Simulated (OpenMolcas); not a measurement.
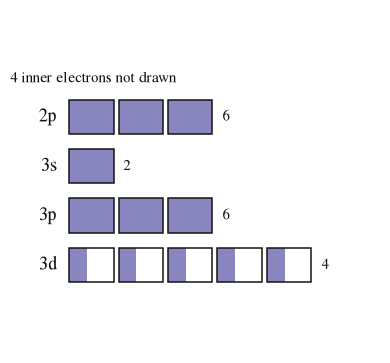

The outer shells of the leading configuration of the lowest level: a box for each of the 2l + 1 orbitals, shaded by the share of the shell that is filled, with the electron count at the right.

# Multiconfigurational calculation for Fe⁴⁺ (part 1 of 2)

System: Fe⁴⁺, among 6 point charges of −1.1 e at 2.13 Å, octahedron (Oh), whose field is part of the energies.
Method: state-averaged CASSCF, active space 4 electrons in the shell 3d, basis ANO-RCC-VDZP, DKH2 scalar Hamiltonian, spin-orbit coupling by RASSI with atomic mean-field integrals (OpenMolcas).

**Input file**
```
&GATEWAY
Coord
1

Fe 0.0 0.0 0.0
Basis=ANO-RCC-VDZP
Group=XYZ
NoMove
AngMom=0.0 0.0 0.0
AMFI
XField
3 Angstrom 0
2.130000 0.000000 0.000000 -1.100000
0.000000 2.130000 0.000000 -1.100000
0.000000 0.000000 2.130000 -1.100000
&SEWARD
&RASSCF
FileOrb=start.orb
Symmetry=1
Spin=5
nActEl=4 0 0
Inactive=3 6
Ras2=5 0
CIRoot=5 5 1
SDav=5
CIMx=300
Iter=120 100
PrWF=0.3
OrbListing=Nothing
MaxOrb=0
>>> COPY $Project.JobIph JOB001
&RASSCF
FileOrb=start.orb
Symmetry=1
Spin=3
nActEl=4 0 0
Inactive=3 6
Ras2=5 0
CIRoot=45 45 1
SDav=45
CIMx=300
Iter=120 100
PrWF=0.3
OrbListing=Nothing
MaxOrb=0
>>> COPY $Project.JobIph JOB002
&RASSCF
FileOrb=start.orb
Symmetry=1
Spin=1
nActEl=4 0 0
Inactive=3 6
Ras2=5 0
CIRoot=50 50 1
SDav=50
CIMx=300
Iter=120 100
PrWF=0.3
OrbListing=Nothing
MaxOrb=0
>>> COPY $Project.JobIph JOB003
&RASSI
NrOfJobIphs=3 5 45 50
1 2 3 4 5
1 2 3 4 5 6 7 8 9 10 11 12 13 14 15 16 17 18 19 20 21 22 23 24 25 26 27
28 29 30 31 32 33 34 35 36 37 38 39 40 41 42 43 44 45
1 2 3 4 5 6 7 8 9 10 11 12 13 14 15 16 17 18 19 20 21 22 23 24 25 26 27
28 29 30 31 32 33 34 35 36 37 38 39 40 41 42 43 44 45 46 47 48 49 50
IphNames
JOB001
JOB002
JOB003
EJob
SpinOrbit
DIPRint=1.0
SOCoupling=1000.0
Subsets=2
Property=9
'ANGMOM' 1 'ANGMOM' 2 'ANGMOM' 3 'MLTPL  1' 1 'MLTPL  1' 2 'MLTPL  1' 3
'AMFI' 1 'AMFI' 2 'AMFI' 3
SOProperty=3
'ANGMOM' 1 'ANGMOM' 2 'ANGMOM' 3
```

The file start.orb holds starting orbitals from an earlier step. A driver script formed the levels outside the program, from RASSI's spin-orbit matrix and the active-space energies, averaged over the components of each term or state.

Hardware: 1 thread of Arm Neoverse V1, 24 GiB of memory available, shared host.

Run as:
```bash
OMP_NUM_THREADS=1 MOLCAS_MEM=1689 MOLCAS_PROJECT=a pymolcas a.inp > a.log  # once for each step of the input, in one work folder
```

**Output (extracts)**
```
--- SEWARD ---
Basis set label: FE.ANO-RCC...5S4P2D1F.

      Electronic valence basis set:
      ------------------
      Associated Effective Charge  26.000000 au
      Associated Actual Charge     26.000000 au
      Nuclear Model: Point charge

      Shell  nPrim  nBasis  Cartesian Spherical Contaminant
         s      21       5        X
         p      15       4        X
         d      10       2                 X
         f       6       1                 X
                  Relativistic Douglas-Kroll-Hess integrals:
                    - DKH order of Hamiltonian: 2
                    - DKH order of Properties : 0
                  Atomic mean-field integrals
--- RASSCF ---
Wave function specifications:
      -----------------------------

      Number of closed shell electrons          18
      Number of electrons in active shells       4
      Max number of holes in RAS1 space          0
      Max nr of electrons in RAS3 space          0
      Number of inactive orbitals                9
      Number of active orbitals                  5
      Number of secondary orbitals              20
      Spin quantum number                      2.0
      State symmetry                             1
Orbital specifications:
      -----------------------

      Symmetry species                           1   2
                                                ag  au
      Frozen orbitals                            0   0
      Inactive orbitals                          3   6
      Active orbitals                            5   0
      RAS1 orbitals                              0   0
      RAS2 orbitals                              5   0
      RAS3 orbitals                              0   0
      Secondary orbitals                         7  13
      Deleted orbitals                           0   0
      Number of basis functions                 15  19
      Number of CSFs                             5
      Number of root(s) required                 5
      Iter CI   SX   CI       RASSCF       Energy    max ROT     max BLB   max BLB  Level Ln srch  Step   QN
          iter iter root      energy       change     param      element    value   shift minimum  type update
 Nr of preliminary CI iterations:   1
      Total energies have been shifted. Add                -1000.00 au
        1   1    5    0  -273.46461323    0.00E+00  -2.32E-01*   4  10 2 -6.49E-01*  0.00   0.00    SX    NO
        2   1    5    0  -274.03938505   -5.75E-01* -2.32E-02    6  12 2  2.36E-01*  0.00   0.00    SX    NO
        3   1    4    0  -274.05515423   -1.58E-02*  2.00E-02    4  10 2 -3.54E-02*  0.00   0.00    SX    NO
        4   1    4    0  -274.05677189   -1.62E-03*  8.37E-03    6  12 2  2.19E-02*  0.00   0.00    SX    NO
        5   1    4    0  -274.05708759   -3.16E-04* -2.67E-03    6  12 2 -9.49E-03*  0.00   0.68    QN   YES
        6   1    3    0  -274.05717411   -8.65E-05* -5.28E-05    4  11 1  8.99E-05   0.00   1.02    QN   YES
        7   1    2    0  -274.05717413   -2.41E-08* -6.68E-07    4  10 2  4.87E-06   0.00   1.01    QN   YES
        8   1    2    0  -274.05717413   -1.57E-11   4.48E-08    6  12 2  3.92E-07   0.00   1.09    QN   YES
      Convergence after  8 iterations
        9   1    2    0  -274.05717413    2.27E-13   4.48E-08    3   9 1 -7.77E-09   0.00   1.09    QN   YES
      Natural orbitals and occupation numbers for root  1
      sym 1:   1.000000   1.000000   0.000000   1.000000   1.000000
      Natural orbitals and occupation numbers for root  2
      sym 1:   1.000000  -0.000000   1.000000   1.000000   1.000000
      Natural orbitals and occupation numbers for root  3
      sym 1:   1.000000  -0.000000   1.000000   1.000000   1.000000
::    RASSCF root number  1 Total energy:  -1274.05953325
::    RASSCF root number  2 Total energy:  -1274.05953325
::    RASSCF root number  3 Total energy:  -1274.05560138
::    RASSCF root number  4 Total energy:  -1274.05560138
::    RASSCF root number  5 Total energy:  -1274.05560138
--- RASSCF ---
Wave function specifications:
      -----------------------------

      Number of closed shell electrons          18
      Number of electrons in active shells       4
      Max number of holes in RAS1 space          0
      Max nr of electrons in RAS3 space          0
      Number of inactive orbitals                9
      Number of active orbitals                  5
      Number of secondary orbitals              20
      Spin quantum number                      1.0
      State symmetry                             1
Orbital specifications:
      -----------------------

      Symmetry species                           1   2
                                                ag  au
      Frozen orbitals                            0   0
      Inactive orbitals                          3   6
      Active orbitals                            5   0
      RAS1 orbitals                              0   0
      RAS2 orbitals                              5   0
      RAS3 orbitals                              0   0
      Secondary orbitals                         7  13
      Deleted orbitals                           0   0
      Number of basis functions                 15  19
      Number of CSFs                            45
      Number of root(s) required                45
      Iter CI   SX   CI       RASSCF       Energy    max ROT     max BLB   max BLB  Level Ln srch  Step   QN
          iter iter root      energy       change     param      element    value   shift minimum  type update
 Nr of preliminary CI iterations:   1
      Total energies have been shifted. Add                -1000.00 au
        1   1    3    0  -273.87045462    0.00E+00  -1.39E-02    4  11 1 -1.72E-02*  0.00   0.00    SX    NO
        2   1    4    0  -273.87126261   -8.08E-04* -4.25E-03    6  10 2 -1.36E-02*  0.00   0.00    SX    NO
        3   1    4    0  -273.87136007   -9.75E-05* -2.07E-03    6  10 2  5.05E-03*  0.00   0.00    SX    NO
        4   1    4    0  -273.87137920   -1.91E-05* -9.21E-04    6  10 2 -2.36E-03*  0.00   0.00    SX    NO
        5   1    3    0  -273.87138309   -3.89E-06*  2.86E-04    6  10 2  1.06E-03*  0.00   0.69    QN   YES
        6   1    2    0  -273.87138408   -9.90E-07*  2.75E-07    6  10 2  8.67E-07   0.00   1.00    QN   YES
        7   1    1    0  -273.87138408   -2.05E-12  -8.38E-11    6   7 2  2.59E-08   0.00   1.00    QN   YES
      Convergence after  7 iterations
        8   1    1    0  -273.87138408    3.64E-12  -8.38E-11    6   7 2  2.58E-08   0.00   1.00    QN   YES
      Natural orbitals and occupation numbers for root  1
      sym 1:   0.979844   1.226846   0.384107   0.978879   0.430325
      Natural orbitals and occupation numbers for root  2
      sym 1:   1.226849   0.979851   0.384003   0.978869   0.430428
      Natural orbitals and occupation numbers for root  3
      sym 1:   1.227827   0.978848   0.450186   0.978879   0.364261
::    RASSCF root number  1 Total energy:  -1273.93853807
::    RASSCF root number  2 Total energy:  -1273.93853807
::    RASSCF root number  3 Total energy:  -1273.93853807
::    RASSCF root number  4 Total energy:  -1273.93749959
::    RASSCF root number  5 Total energy:  -1273.93749959
::    RASSCF root number  6 Total energy:  -1273.93497899
::    RASSCF root number  7 Total energy:  -1273.93497899
::    RASSCF root number  8 Total energy:  -1273.93497899
::    RASSCF root number  9 Total energy:  -1273.93416023
::    RASSCF root number 10 Total energy:  -1273.93416023
::    RASSCF root number 11 Total energy:  -1273.93416023
::    RASSCF root number 12 Total energy:  -1273.92251418
::    RASSCF root number 13 Total energy:  -1273.92251418
::    RASSCF root number 14 Total energy:  -1273.92251418
::    RASSCF root number 15 Total energy:  -1273.91952634
::    RASSCF root number 16 Total energy:  -1273.91800430
::    RASSCF root number 17 Total energy:  -1273.91800430
::    RASSCF root number 18 Total energy:  -1273.91800430
::    RASSCF root number 19 Total energy:  -1273.91540665
::    RASSCF root number 20 Total energy:  -1273.91540665
::    RASSCF root number 21 Total energy:  -1273.91540665
::    RASSCF root number 22 Total energy:  -1273.90671083
::    RASSCF root number 23 Total energy:  -1273.90502328
::    RASSCF root number 24 Total energy:  -1273.90502328
::    RASSCF root number 25 Total energy:  -1273.90502328
::    RASSCF root number 26 Total energy:  -1273.90450644
::    RASSCF root number 27 Total energy:  -1273.90450644
::    RASSCF root number 28 Total energy:  -1273.90157760
::    RASSCF root number 29 Total energy:  -1273.90157760
::    RASSCF root number 30 Total energy:  -1273.90157760
--- RASSCF ---
Wave function specifications:
      -----------------------------

      Number of closed shell electrons          18
      Number of electrons in active shells       4
      Max number of holes in RAS1 space          0
      Max nr of electrons in RAS3 space          0
      Number of inactive orbitals                9
      Number of active orbitals                  5
      Number of secondary orbitals              20
      Spin quantum number                      0.0
      State symmetry                             1
Orbital specifications:
      -----------------------

      Symmetry species                           1   2
                                                ag  au
      Frozen orbitals                            0   0
      Inactive orbitals                          3   6
      Active orbitals                            5   0
      RAS1 orbitals                              0   0
      RAS2 orbitals                              5   0
      RAS3 orbitals                              0   0
      Secondary orbitals                         7  13
      Deleted orbitals                           0   0
      Number of basis functions                 15  19
      Number of CSFs                            50
      Number of root(s) required                50
      Iter CI   SX   CI       RASSCF       Energy    max ROT     max BLB   max BLB  Level Ln srch  Step   QN
          iter iter root      energy       change     param      element    value   shift minimum  type update
 Nr of preliminary CI iterations:   1
      Total energies have been shifted. Add                -1000.00 au
        1   1    3    0  -273.77896075    0.00E+00  -6.10E-03    8  15 1 -7.70E-03*  0.00   0.00    SX    NO
        2   1    4    0  -273.77917133   -2.11E-04*  1.81E-03    4  12 2 -6.94E-03*  0.00   0.00    SX    NO
        3   1    4    0  -273.77919582   -2.45E-05*  8.89E-04    4  12 2  2.51E-03*  0.00   0.00    SX    NO
        4   1    3    0  -273.77920053   -4.72E-06* -3.89E-04    4  12 2 -1.17E-03*  0.00   0.00    SX    NO
        5   1    3    0  -273.77920147   -9.39E-07*  1.21E-04    4  12 2  5.18E-04*  0.00   0.69    QN   YES
        6   1    2    0  -273.77920171   -2.33E-07* -9.08E-08    1  12 2 -2.39E-07   0.00   1.00    QN   YES
        7   1    1    0  -273.77920171    2.05E-12   4.11E-11    4   9 2  2.46E-08   0.00   0.02    QN   YES
      Convergence after  7 iterations
        8   1    1    0  -273.77920171   -1.36E-12   4.11E-11    4   9 2  2.47E-08   0.00   0.02    QN   YES
      Natural orbitals and occupation numbers for root  1
      sym 1:   1.048946   1.273940   0.472674   0.277773   0.926667
      Natural orbitals and occupation numbers for root  2
      sym 1:   1.239702   1.117422   0.277773   0.472674   0.892429
      Natural orbitals and occupation numbers for root  3
      sym 1:   1.241569   1.093134   0.112462   0.645953   0.906882
::    RASSCF root number  1 Total energy:  -1273.87860370
::    RASSCF root number  2 Total energy:  -1273.87860370
::    RASSCF root number  3 Total energy:  -1273.87825028
::    RASSCF root number  4 Total energy:  -1273.87825028
::    RASSCF root number  5 Total energy:  -1273.87825028
::    RASSCF root number  6 Total energy:  -1273.87704162
::    RASSCF root number  7 Total energy:  -1273.87413070
::    RASSCF root number  8 Total energy:  -1273.87413070
::    RASSCF root number  9 Total energy:  -1273.87413070
::    RASSCF root number 10 Total energy:  -1273.87396095
::    RASSCF root number 11 Total energy:  -1273.87396095
::    RASSCF root number 12 Total energy:  -1273.87396095
::    RASSCF root number 13 Total energy:  -1273.87387891
::    RASSCF root number 14 Total energy:  -1273.86839535
::    RASSCF root number 15 Total energy:  -1273.86839535
::    RASSCF root number 16 Total energy:  -1273.86839535
::    RASSCF root number 17 Total energy:  -1273.86458864
::    RASSCF root number 18 Total energy:  -1273.86458864
::    RASSCF root number 19 Total energy:  -1273.86254717
::    RASSCF root number 20 Total energy:  -1273.86254717
::    RASSCF root number 21 Total energy:  -1273.86254717
::    RASSCF root number 22 Total energy:  -1273.86056208
::    RASSCF root number 23 Total energy:  -1273.83330476
::    RASSCF root number 24 Total energy:  -1273.82114581
::    RASSCF root number 25 Total energy:  -1273.82114581
::    RASSCF root number 26 Total energy:  -1273.81632765
::    RASSCF root number 27 Total energy:  -1273.81632765
::    RASSCF root number 28 Total energy:  -1273.81632765
::    RASSCF root number 29 Total energy:  -1273.78117253
::    RASSCF root number 30 Total energy:  -1273.78117253
```

(Continued in part 2.) Outcome of the run: converged.

Cost: the OpenMolcas run behind this took 22 s of wall time on one thread of Arm Neoverse V1. The machine was shared with other jobs, which can slow a run.
